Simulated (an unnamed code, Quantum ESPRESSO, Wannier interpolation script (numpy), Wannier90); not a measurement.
# BaHg: spin Hall conductivity from Wannier functions, part 2 of 2

How well does BaHg turn a charge current into a spin current?

Quantum ESPRESSO and Wannier90; PBEsol, plane waves, spinors with spin–orbit coupling; Wannier interpolation.

So far. Step 2 (Self-consistent run): The run, held to time reversal, converged; its Fermi energy lies at 10.07 eV on this program's zero.

### 7. Check of the interpolation

Level of this step: PBEsol plane-wave DFT on spinors with spin-orbit coupling, PseudoDojo norm-conserving fully relativistic potentials; Wannier interpolation (Wannier90).

Before any sum the model is held against the path.

Contents of w.win:

```
(the same file with)
geninterp = true
```

The run is started by

```bash
> OMP_NUM_THREADS=1 postw90.x w > geninterp.out
```

The log of the run:

```text
[excerpt: banners, tables of k-points and intermediate centres left out]
                                    SYSTEM
                                    ------
                              Lattice Vectors (Ang)
                    a_1     4.178760   0.000000   0.000000
                    a_2     0.000000   4.178760   0.000000
                    a_3     0.000000   0.000000   4.178760
                   Unit Cell Volume:      72.96966  (Ang^3)
                        Reciprocal-Space Vectors (Ang^-1)
                    b_1     1.503600   0.000000   0.000000
                    b_2     0.000000   1.503600   0.000000
                    b_3     0.000000   0.000000   1.503600
 *----------------------------------------------------------------------------*
 |   Site       Fractional Coordinate          Cartesian Coordinate (Ang)     |
 +----------------------------------------------------------------------------+
 | ba   1   0.00000   0.00000   0.00000   |    0.00000   0.00000   0.00000    |
 | hg   1   0.50000   0.50000   0.50000   |    2.08938   2.08938   2.08938    |
 *----------------------------------------------------------------------------*
 *-------------------------------- POSTW90 -----------------------------------*
 |  Number of Wannier Functions               :                36             |
 |  Number of electrons per state             :                 1             |
 |  Scissor shift applied to conduction bands :             0.000             |
 |  Number of valence bands                   :       not defined             |
 |  Fermi energy (eV)                         :             0.000             |
 |  Output verbosity (1=low, 5=high)          :                 1             |
 |  Timing Level (1=low, 5=high)              :                 1             |
[... cut ...]
 |  Global interpolation k-points defined     :                 F             |
 *----------------------------------------------------------------------------*
 *----------------------------------------------------------------------------*
 *------------------------Generic Band Interpolation--------------------------*
 |  Compute Properties at given k-points      :                 T             |
 |  Calculate band gradients                  :                 F             |
 |  Write data into a single file             :                 T             |
 *----------------------------------------------------------------------------*
 *---------------------------------- K-MESH ----------------------------------*
 +----------------------------------------------------------------------------+
 |                    Distance to Nearest-Neighbour Shells                    |
 |                    ------------------------------------                    |
 |          Shell             Distance (Ang^-1)          Multiplicity         |
 |          -----             -----------------          ------------         |
 +----------------------------------------------------------------------------+
 | The b-vectors are chosen automatically                                     |
 | The following shells are used:                       1                     |
 +----------------------------------------------------------------------------+
 |                        Shell   # Nearest-Neighbours                        |
 |                        -----   --------------------                        |
 |                          1               6                                 |
 +----------------------------------------------------------------------------+
 | Completeness relation is fully satisfied [Eq. (B1), PRB 56, 12847 (1997)]  |
 +----------------------------------------------------------------------------+
 |                  b_k Vectors (Ang^-1) and Weights (Ang^2)                  |
 |                  ----------------------------------------                  |
 |            No.         b_k(x)      b_k(y)      b_k(z)        w_b           |
 |            ---        --------------------------------     --------        |
 +----------------------------------------------------------------------------+
 |                           b_k Directions (Ang^-1)                          |
 |                           -----------------------                          |
 |            No.           x           y           z                         |
 |            ---        --------------------------------                     |
 +----------------------------------------------------------------------------+
 Reading restart information from file w.chk :
 written on   at 21:17:55 ... done
 *---------------------------------------------------------------------------*
 |                      Generic Band Interpolation routines                  |
 *---------------------------------------------------------------------------*
 |                                All done.                                  |
 *---------------------------------------------------------------------------*
 *===========================================================================*
 *===========================================================================*
 All done: postw90 exiting
```

Wannier model against the run's bands. The electronic bands at the labelled points (eV, zero at the Fermi level; # counts the bands kept):

```
point     #3     #4     #5     #6     #7     #8    #9   #10
    Γ   0.79   0.79   0.79   0.79   2.77   2.77  4.77  4.77
    X  -2.06  -2.06   0.92   0.92   1.31   1.31  1.70  1.70
    M   0.33   0.33   0.68   0.68   1.16   1.16  3.54  3.54
    Γ   0.79   0.79   0.79   0.79   2.77   2.77  4.77  4.77
    R  -1.63  -1.63  -1.08  -1.08  -1.08  -1.08  5.45  5.45
    X  -2.06  -2.06   0.92   0.92   1.31   1.31  1.70  1.70
```

The same for DFT:

| point | #3 | #4 | #5 | #6 | #7 | #8 | #9 | #10 |
| --- | --- | --- | --- | --- | --- | --- | --- | --- |
| Γ | 0.79 | 0.79 | 0.79 | 0.79 | 2.77 | 2.77 | 4.23 | 4.23 |
| X | -2.06 | -2.06 | 0.92 | 0.92 | 1.31 | 1.31 | 1.70 | 1.70 |
| M | 0.33 | 0.33 | 0.68 | 0.68 | 1.16 | 1.16 | 3.39 | 3.39 |
| Γ | 0.79 | 0.79 | 0.79 | 0.79 | 2.77 | 2.77 | 4.23 | 4.23 |
| R | -1.63 | -1.63 | -1.08 | -1.08 | -1.08 | -1.08 | 5.43 | 5.43 |
| X | -2.06 | -2.06 | 0.92 | 0.92 | 1.31 | 1.31 | 1.70 | 1.70 |

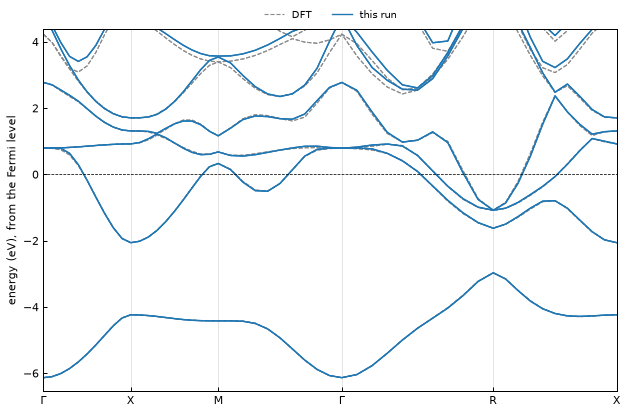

Electronic bands along the path; dashed: DFT.

This step gave:

- miss along the path near the Fermi energy, r.m.s.: 0.0203 eV
- miss along the path near the Fermi energy, largest: 0.085 eV

### 8. Interpolation on dense meshes

The spin Berry curvature peaks sharply where spin–orbit coupling splits states near the Fermi energy, so the sum is repeated on finer meshes, and a temperature smooths the occupation step.

A script takes Wannier90's subspace and gauge as they are, with no iterations of its own, and reads the exact spin matrices. Pairs of states closer than 0.02 eV are damped in the spin and orbital sums (the key broadening serves the optics alone). Meshes are rounded to multiples of the Wannier mesh, and the results are averaged over the point group, which imposes its zeros and equalities. The key l_leaves_out drops the listed p shells from the orbital operator. 

Contents of berry.in:

```
seed = w
model = wannier90
reduce_mesh = true
fermi_energy = 10.06920
temperature = 300
threads = 2
electrons = 14
meshes = 24 24 24  52 52 52  76 76 76
outer_window = 1.74 33.8
frozen_window = 1.74 13.07
l_leaves_out = 2 5  # p shells of the metals
broadening = 0.05
```

The run is started by

```bash
> python berry.py berry.in
```

The log of the run:

```text
Wannier interpolation of Berry-phase quantities

 bands 74, functions 36, k-points 64 (4 4 4), neighbours 6
 states in the outer window: 66 to 72; frozen: 18 to 22
 subspace: Omega_I = 52.2367 A^2 [...]; least singular value of the projections 1.52e-02; [...]; share on the trial orbitals 0.9141
 total spread 89.2452 A^2
   n      centre (A)                     spread (A^2)
   1    0.0000    0.0000    0.0000     4.3204
   2    0.0000    0.0000    0.0000     4.3204
   3    0.0000    0.0000    0.0000     4.8409
   4    0.0000    0.0000    0.0000     4.8409
   5    0.0000    0.0000    0.0000     4.8416
   6    0.0000    0.0000    0.0000     4.8416
[...]
sums are averaged over 96 operations of the point group (48 with time reversal)
 Fermi level of the model for 14 electrons at 300 K: 9.9618 eV (-107 meV from the typed one)
 model ready after 6 s

 anomalous Hall conductivity at the Fermi level (S/cm)
   mesh            T = 0: yz          zx          xy    |  T: yz          zx          xy       seconds   points summed
   24   24   24          0.0         0.0         0.0  |         0.0         0.0         0.0      20.0     13824
   52   52   52          0.0         0.0         0.0  |         0.0         0.0         0.0       8.0      5376
   76   76   76          0.0         0.0         0.0  |         0.0         0.0         0.0      20.4     14080
 mesh 24 24 24: spin Hall z:xy x:yz y:zx      53.9      53.9      53.9; orbital    1280.0    1280.0    1280.0; Nernst   0.000   0.000   0.000
 mesh 52 52 52: spin Hall z:xy x:yz y:zx      54.0      54.0      54.0; orbital    1279.9    1279.9    1279.9; Nernst   0.000   0.000   0.000
 mesh 76 76 76: spin Hall z:xy x:yz y:zx      53.8      53.8      53.8; orbital    1280.0    1280.0    1280.0; Nernst   0.000   0.000   0.000
 largest part removed by the averaging on the shifted mesh 24 24 24 (noise of model and mesh): ahc 0, shc 3, ohc 4

 at the Fermi level, T = 300 K: states below 14.000, density of states 1.340 /eV a cell
[...]
plasma energies xx yy zz (eV):    4.382    4.382    4.382
[...]
spin Hall conductivity ((hbar/e) S/cm); rows current, columns field
   x         0.0        0.0        0.0
             0.0        0.0       53.8
             0.0      -53.8        0.0
   y         0.0        0.0      -53.8
             0.0        0.0        0.0
            53.8        0.0        0.0
   z         0.0       53.8        0.0
           -53.8        0.0        0.0
             0.0        0.0        0.0
 orbital (atom-centred) Hall conductivity ((hbar/e) S/cm); rows current, columns field
   x         0.0        0.0        0.0
             0.0        0.0     1280.0
             0.0    -1280.0        0.0
   y         0.0        0.0    -1280.0
             0.0        0.0        0.0
          1280.0        0.0        0.0
   z         0.0     1280.0        0.0
         -1280.0        0.0        0.0
             0.0        0.0        0.0
[...]
done after 54 s
```

Run time: 55 s. Hardware: 2 threads; peak memory 0.36 GiB; 1.8 min of CPU time.

Counting electrons on the dense mesh moves the Fermi energy by -107 meV from the typed one; the mesh and smearing of the self-consistent run and the miss of the model all enter. All sums of the script use the moved value.

The model follows the run's bands within 1.5 eV of the Fermi energy to 20 meV r.m.s. and 85 meV at worst, inside the 50 and 400 meV that were set as limits.

On the meshes from coarse to fine the spin Hall component z:xy at 300 K reads 54, 54 and 54 (hbar/e) S/cm. The last step changes it by under 1 %, so at the Fermi energy the sum has settled for this model.

T = 300 K, mesh [76, 76, 76]. Spin Hall conductivity, z:xy = x:yz = y:zx against shift of the Fermi energy, zero at the neutral filling:

```
shift of the Fermi energy (eV)  spin Hall conductivity, z:xy = x:yz = y:zx ((hbar/e) S/cm)
                          -1.4                                                        5.00
                          -1.2                                                        35.8
                          -1.0                                                        53.4
                          -0.8                                                         0.3
                          -0.6                                                       -14.7
                          -0.4                                                        -1.3
                          -0.2                                                        31.1
                           0.0                                                        53.8
                           0.2                                                        72.9
                           0.4                                                         106
                           0.6                                                         187
                           0.8                                                         254
                           1.0                                                         8.8
                           1.2                                                        46.6
                           1.4                                                        59.0
```

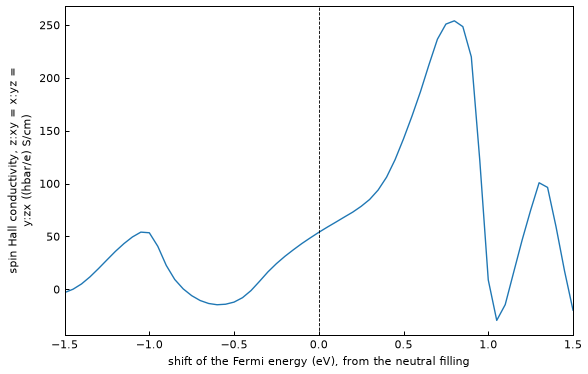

Spin Hall conductivity, z:xy = x:yz = y:zx, plotted against shift of the Fermi energy.

### 9. Spin Hall conductivity by postw90

postw90 gives one component by its own formula, as a check of size and sign.

Contents of w.win:

```
(the same file with)
berry = true
berry_task = shc
shc_method = qiao
berry_kmesh = 12 12 12
shc_alpha = 1
shc_beta = 2
shc_gamma = 3
kubo_adpt_smr = false
kubo_smr_fixed_en_width = 0.1
fermi_energy_min = 9.0692
fermi_energy_max = 11.0692
fermi_energy_step = 0.1
```

The run is started by

```bash
> OMP_NUM_THREADS=1 mpirun -n 2 postw90.x w > shc.out
```

The log of the run:

```text
[excerpt: banners, tables of k-points and intermediate centres left out]
                                    SYSTEM
                                    ------
                              Lattice Vectors (Ang)
                    a_1     4.178760   0.000000   0.000000
                    a_2     0.000000   4.178760   0.000000
                    a_3     0.000000   0.000000   4.178760
                   Unit Cell Volume:      72.96966  (Ang^3)
                        Reciprocal-Space Vectors (Ang^-1)
                    b_1     1.503600   0.000000   0.000000
                    b_2     0.000000   1.503600   0.000000
                    b_3     0.000000   0.000000   1.503600
 *----------------------------------------------------------------------------*
 |   Site       Fractional Coordinate          Cartesian Coordinate (Ang)     |
 +----------------------------------------------------------------------------+
 | ba   1   0.00000   0.00000   0.00000   |    0.00000   0.00000   0.00000    |
 | hg   1   0.50000   0.50000   0.50000   |    2.08938   2.08938   2.08938    |
 *----------------------------------------------------------------------------*
 *-------------------------------- POSTW90 -----------------------------------*
 |  Number of Wannier Functions               :                36             |
 |  Number of electrons per state             :                 1             |
 |  Scissor shift applied to conduction bands :             0.000             |
 |  Number of valence bands                   :       not defined             |
 |  Fermi energy     :      21 steps from    9.069 to   11.069 eV             |
 |  Output verbosity (1=low, 5=high)          :                 1             |
 |  Timing Level (1=low, 5=high)              :                 1             |
[... cut ...]
 +----------------------------------------------------------------------------+
 | Completeness relation is fully satisfied [Eq. (B1), PRB 56, 12847 (1997)]  |
 +----------------------------------------------------------------------------+
 |                  b_k Vectors (Ang^-1) and Weights (Ang^2)                  |
 |                  ----------------------------------------                  |
 |            No.         b_k(x)      b_k(y)      b_k(z)        w_b           |
 |            ---        --------------------------------     --------        |
 +----------------------------------------------------------------------------+
 |                           b_k Directions (Ang^-1)                          |
 |                           -----------------------                          |
 |            No.           x           y           z                         |
 |            ---        --------------------------------                     |
 +----------------------------------------------------------------------------+
 Reading restart information from file w.chk :
 written on   at 21:17:55 ... done
 Reading overlaps from w.mmn in get_AA_R
 Reading spin matrices from w.spn in get_SS_R : Created
 Reading spin matrices from w.spn in get_SHC_R : Created
 Reading overlaps from w.mmn in get_SHC_R
 Properties calculated in module  b e r r y
   * Spin Hall Conductivity
     Qiao's SHC (Phys.Rev.B 98.214402)
     Fermi energy scan
 Calculation started
   k-points       wall      diff
 Interpolation grid: 12 12 12
 Using fixed smearing
       fixed smearing width    0.100 eV
 Output data files related to Spin Hall conductivity:
   * w-shc-fermiscan.dat
 All done: postw90 exiting
```

T = 0 K, mesh [12, 12, 12]. The spin Hall conductivity, z:xy by shift of the Fermi energy, zero at the Fermi energy typed for the model:

```csv
shift of the Fermi energy (eV),"spin Hall conductivity, z:xy ((hbar/e) S/cm)"
-1.000,64.5
-0.900,-10.6
-0.800,-20.7
-0.700,-15.1
-0.600,-19.8
-0.500,11
-0.400,2.6
-0.300,15.6
-0.200,53
-0.100,36.8
0.000,19.4
0.100,105
0.200,111
0.300,60.3
0.400,111
0.500,127
0.600,213
0.700,183
0.800,178
0.900,6
1.000,-149
```

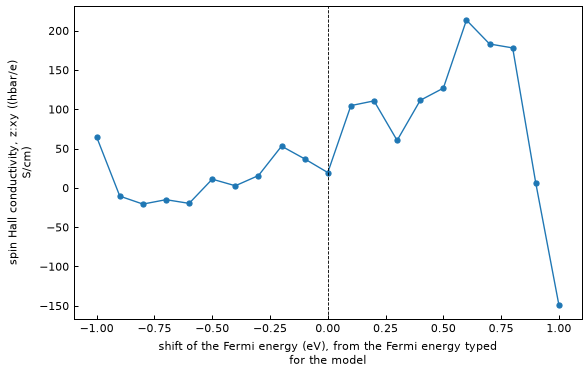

Spin Hall conductivity, z:xy, plotted against shift of the Fermi energy.

The scan is centred on the Fermi energy typed for the model. At zero temperature and on this coarse mesh it is a rough check: at zero shift it gives 19.4, and the dense sum at 300 K gave 53.8 for this component, at a Fermi energy moved by -107 meV. The two also damp close pairs of states differently (0.1 and 0.02 eV), which matters where spin–orbit splittings are that small.

### 10. By hand

The volume an atom is 36.48 Å³, and its cube root, d = 3.32 Å, serves as a length scale. One conductance quantum over that length gives (e²/h)/d = 3.874×10⁻⁵ S / 3.32×10⁻⁸ cm = 1167 S/cm. The computed 54 (ħ/e) × S/cm is 0.05 of that. For a sample with a resistivity of 50 μΩ cm (σ = 2×10⁴ S/cm, a value assumed for the example) the spin Hall angle, θ = (2e/ħ) σ_s/σ, would be 2 × 54/20000 = 0.54 %; authors who leave out the factor 2 quote half of that.

### 11. What came out

- spin Hall conductivity z:xy (spin:current,field) at 300 K: 54 (hbar/e) S/cm
- Wannier functions: 36, miss along the path 20 meV r.m.s. near the Fermi energy

In words: The spin Hall conductivity z:xy is 54 (hbar/e) S/cm, a small value. Within ±1.0 eV this spin Hall component is largest in size, about 254, with the Fermi energy shifted by 0.80 eV; away from zero shift the mesh wasn't checked. Only the intrinsic part is computed; wherever there are carriers, scattering adds side-jump and skew parts of either sign. The cell comes from a database of computed structures and need not be a phase that has been made.

[Logs and program files are shortened in this print: banners, set-up blocks, solver, clock and traceback lines can be left out without a mark of their own.]

[Logs are printed without paths, hosts, clocks, repeated set-up lines and the standing remarks that a program may print on its own settings, such as how far it seeks lower states.]

[Hosts, paths, dates, database ids (printed as entryN), source tags and the programs' standing remarks are cut or masked in the printed files.]

[Where a cell is said to come from a database of computed structures, the database is the Materials Project.]

[Lattice constants of own cells that a recipe calls measured were typed without a cited source.]

[This study's Quantum ESPRESSO runs used version 7.5.]
